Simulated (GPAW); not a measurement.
**Energy-loss spectra of TlBr at finite momentum**

Aim: the loss function of TlBr against energy and momentum transfer, as electron energy-loss or inelastic X-ray scattering sees it.

Calculated with GPAW 26.7.0; DFT, PBE, plane-wave PAW (GPAW data sets), scalar-relativistic, RPA, finite momentum transfer.

## Step 1: Starting point

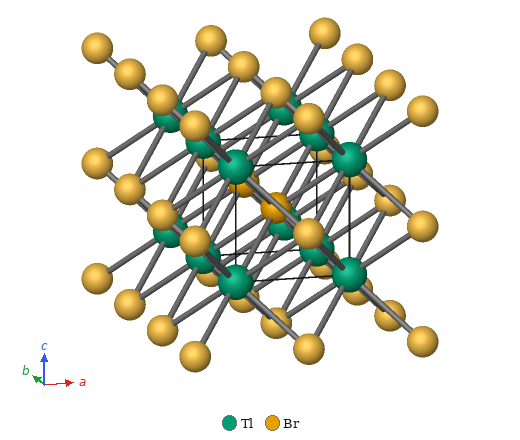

The starting structure, seen slightly off an axis (thallium teal, bromine orange). 1×2×1 cells are drawn. Some periodic images of atoms are drawn too.

## Step 2: Ground state

First the ground state: is it a metal or has it a gap?

This step: DFT, PBE, plane-wave PAW (GPAW data sets), scalar-relativistic, ground state (GPAW 26.7.0).

Input file gs.py:

```python
from ase import Atoms
from ase.dft.bandgap import bandgap
from gpaw import GPAW, PW, FermiDirac

atoms = Atoms(['Tl', 'Br'],
              cell=[[3.980000000000, 0.000000000000, 0.000000000000],
                    [0.000000000000, 3.980000000000, 0.000000000000],
                    [0.000000000000, 0.000000000000, 3.980000000000]],
              scaled_positions=[[0.000000000000, 0.000000000000, 0.000000000000],
                                [0.500000000000, 0.500000000000, 0.500000000000]],
              pbc=[True, True, True])
atoms.calc = GPAW(mode=PW(500), xc='PBE', kpts={'size': (6, 6, 6), 'gamma': True},
                  occupations=FermiDirac(0.05), maxiter=150, txt='gs.txt')
print('energy (eV)', atoms.get_potential_energy())
print('Fermi level (eV)', atoms.calc.get_fermi_level())
print('valence electrons', atoms.calc.get_number_of_electrons())
print('gap (eV)', bandgap(atoms.calc, output=None)[0])
print('direct gap (eV)', bandgap(atoms.calc, direct=True, output=None)[0])
atoms.calc.write('gs.gpw')
```

Command:

```bash
> OMP_NUM_THREADS=1 python gs.py
```

Numbers of over 12 decimals in the logs are rounded to 6 here.

Output:

```text
__  _  _
 | _ |_)|_||  |
 |__||  | ||/\| - 26.7.0

Versions:
  Python: 3.12.14
  ASE:    3.29.0
  Numpy:  2.5.5
  Scipy:  1.18.1
  Libxc:  7.0.0

Input parameters:
  mode=PW(ecut=500.0),
  kpts=MonkhorstPack(size=(6, 6, 6), gamma=True),
  maxiter=150,
  occupations=Occupations(name='fermi-dirac', width=0.05, fixmagmom=False),
  xc=XC(name='PBE')

Diagonalizing LCAO Hamiltonian
Converting LCAO to pw mode
   .---------.
[...]
|          2 |        -6.949 |     2.000 |
|          3 |        -6.776 |     2.000 |
[...]
|         11 |        10.333 |     0.000 |
|         12 |        10.333 |     0.000 |

Gap: 1.810 eV
Transition (v -> c):
  (s=0, k=10, n=9, [0.50, 0.00, 0.00]) -> (s=0, k=10, n=10, [0.50, 0.00, 0.00])
No difference between direct/indirect transitions

--- standard output ---
energy (eV) -5.754212
Fermi level (eV) 4.070958
valence electrons 20.0
gap (eV) 1.809987
direct gap (eV) 1.809987
[key lines of the parts left out:]
Converged in 8 steps
Free energy:      -5.754212
dipole moment: (-16.491846, -16.491846, -16.491846)  # |e|*Ang
```

Elapsed: 6.1 s, on 1 thread of Arm Neoverse V2, shared host; peak memory 0.14 GiB.

This step gave:

```
energy                 : -5.754 eV
Fermi energy           : 4.071 eV
gap on the k-mesh      : 1.810 eV
direct gap on the mesh : 1.810 eV
electrons              : 20
```

There is a gap, 1.81 eV on this mesh (points off the mesh can give less).

## Step 3: Bands for the response

The response needs many more empty bands than the density does.

This step: DFT, PBE, plane-wave PAW (GPAW data sets), scalar-relativistic, bands at fixed density (GPAW 26.7.0).

Input file nscf.py:

```python
from ase.dft.bandgap import bandgap
from gpaw import GPAW, FermiDirac

calc = GPAW('gs.gpw').fixed_density(kpts={'size': (9, 9, 9), 'gamma': True}, nbands=48, convergence={'bands': 42},
                                    occupations=FermiDirac(0.001), txt='nscf.txt')
print('gap (eV)', bandgap(calc, output=None)[0])
print('direct gap (eV)', bandgap(calc, direct=True, output=None)[0])
print('top band over the Fermi level (eV)', min(calc.get_eigenvalues(kpt=k)[41] for k in range(len(calc.get_ibz_k_points()))) - calc.get_fermi_level())
calc.write('full.gpw', mode='all')
```

Command:

```bash
> OMP_NUM_THREADS=1 python nscf.py
```

Output:

```text
Diagonalizing LCAO Hamiltonian
Converting LCAO to pw mode
convergence criteria:
- Maximum integral of absolute [eigenst]ate change: 4e-08 eV^2 / valence electron
maximum number of iterations: 150

SCF iterations
|iter     |      energy | eigst |  dens |
|iter:   1||             | +3.69 |       |
|iter:   2||             | +2.32 |       |
|iter:   3||             | +1.36 |       |
[...]
|iter:  12||             | -6.35 |       |
|iter:  13||             | -6.99 |       |
|iter:  14||             | -7.41c|       |
SCF steps: 14
  __  _  _
 | _ |_)|_||  |
 |__||  | ||/\| - 26.7.0

Versions:
  Python: 3.12.14
  ASE:    3.29.0
  Numpy:  2.5.5
  Scipy:  1.18.1
  Libxc:  7.0.0

Input parameters:
  mode=PW(ecut=500.0),
  convergence={'bands': 42},
  gpts=array([21, 21, 21]),
  kpts=MonkhorstPack(size=(9, 9, 9), gamma=True),
  maxiter=150,
  nbands=48,
  occupations=Occupations(name='fermi-dirac', width=0.001, fixmagmom=False),
  parallel={},
  xc=XC(name='PBE')

--- standard output ---
gap (eV) 2.091074
direct gap (eV) 2.091074
top band over the Fermi level (eV) 31.132314
```

It took 54 s on 1 thread; peak memory 0.2 GiB.

Numbers from this step:

```
gap on the k-mesh      : 2.091 eV
direct gap on the mesh : 2.091 eV
```

## Step 4: Loss at finite momentum

The inverse dielectric function at finite momentum is what electrons and inelastic X-rays measure.

This step: DFT, PBE, plane-wave PAW (GPAW data sets), scalar-relativistic, RPA, finite momentum transfer (GPAW 26.7.0).

Input file eels.py:

```python
import numpy as np
from gpaw.response.df import DielectricFunction

df = DielectricFunction('full.gpw', frequencies={'type': 'nonlinear', 'domega0': 0.03, 'omega2': 8},
                        ecut=60,
                        eta=0.1,
                        nbands=42,
                        txt='df.txt')
for i, q_c in enumerate([[0.1111111111, 0.0000000000, 0.0000000000], [0.2222222222, 0.0000000000, 0.0000000000], [0.4444444444, 0.0000000000, 0.0000000000]]):
    df.get_eels_spectrum(xc='RPA', q_c=np.array(q_c), filename=f'eels_{i}.csv')
```

Command:

```bash
> OMP_NUM_THREADS=1 python eels.py
```

Output:

```text
Using integrator: PointIntegrator
NonLinearFrequencyDescriptor(from 0.000 to 49.462 eV, 464 points)
Nonperiodic BCs:  [False False False]
Using integrator: PointIntegrator
NonLinearFrequencyDescriptor(from 0.000 to 49.462 eV, 464 points)
Nonperiodic BCs:  [False False False]

Calculating chi0 body with:
    Ground state adapter containing:
    Number of spins: 1
    Number of kpoints: 729
    Number of irreducible kpoints: 35
    Number of completely occupied states: 10
    Number of partially occupied states: 10

    Linear response parametrization:
    q_c: [0.1111111111, 0.0, 0.0]
    Number of frequency points: 464
    Planewave cutoff: 60.0
    Number of bands: 42
    Number of planewaves: 77
    Broadening (eta): 0.1

Integrating chi0 body.

Symmetries of q_c:
    Direct symmetries (Uq -> q): 8
    Indirect symmetries (TUq -> q): 0
In total 8 allowed symmetries.

135 groups of equivalent kpoints. 81.481481% reduction.

Integral kind: spectral function
```

It took 28 s on 1 thread; peak memory 0.34 GiB.

Read-outs, printed or worked out from the files:

| Property | Result |
| --- | --- |
| centre of weight of the strongest loss peak in the window | 17.41 eV |

The loss function −Im 1/ε(q,E) has structure finer than the step of the table below, so its rows give means over 2 eV, whole bins alone (the curve runs from 0 to 29.9 eV). Peaks (eV: height): q = 0.18 Å⁻¹ 8.1: 0.764, 11.9: 0.934, 17.4: 1.86; q = 0.35 Å⁻¹ 8.8: 0.846, 17.4: 1.94; q = 0.70 Å⁻¹ 8.9: 0.828, 17.4: 1.61, 22.7: 0.987.

The momentum lies along (1.00, 0.00, 0.00). Loss function −Im 1/ε(q,E) against energy loss; means over each step:

```
energy loss (eV)  q = 0.18 Å⁻¹  q = 0.35 Å⁻¹  q = 0.70 Å⁻¹
               2        0.0109       0.00731       0.00260
               4        0.0616        0.0557        0.0442
               6         0.197         0.193         0.194
               8         0.505         0.531         0.445
              10         0.567         0.507         0.423
              12         0.758         0.636         0.400
              14         0.662         0.653         0.521
              16         0.849         0.828         0.703
              18          1.25          1.22          1.11
              20         0.733         0.733         0.750
              22         0.614         0.671         0.841
              24         0.657         0.686         0.750
              26         0.586         0.598         0.620
              28         0.443         0.455         0.496
```

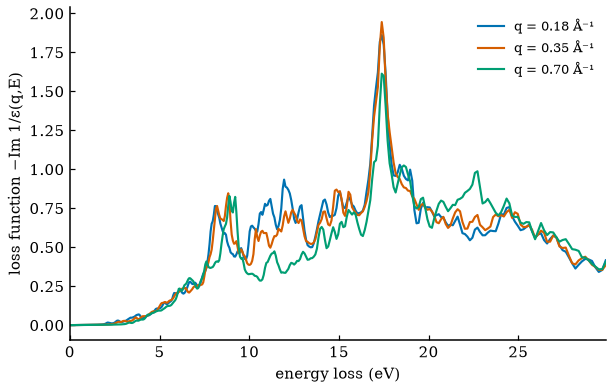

Loss function −Im 1/ε(q,E) against energy loss.

## Step 5: Outcome

| Quantity | Value |
| --- | --- |
| centre of weight of the strongest loss peak in the window (loss at finite momentum, q = 0.17 per Å) | 17.4 eV |

**Reading.** At q = 0.18 Å⁻¹ the loss function has distinct maxima near 11.2 eV, 11.9 eV, 15.0 eV and 17.4 eV. Loss at finite momentum: the centre of weight of the main loss peak, taken over the points above half height, moves from 17.4 eV at q = 0.18 Å⁻¹ to 17.7 eV at 0.70 Å⁻¹. Heights and fine structure depend on the k-mesh and the broadening typed. Spin-orbit coupling is left out although heavy atoms are present. The window ends at 30 eV, and stronger loss can lie above it. Excitons are missing, and the PBE gap sets the onset of loss too low as a rule.

[Machine, clock and banner lines and Python warnings are left out of the logs.]

[Logs are printed without paths, hosts, clocks, repeated set-up lines and the standing remarks that a program may print on its own settings, such as how far it seeks lower states.]

[Hosts, paths, dates, database ids (printed as entryN), source tags and the programs' standing remarks are cut or masked in the printed files.]
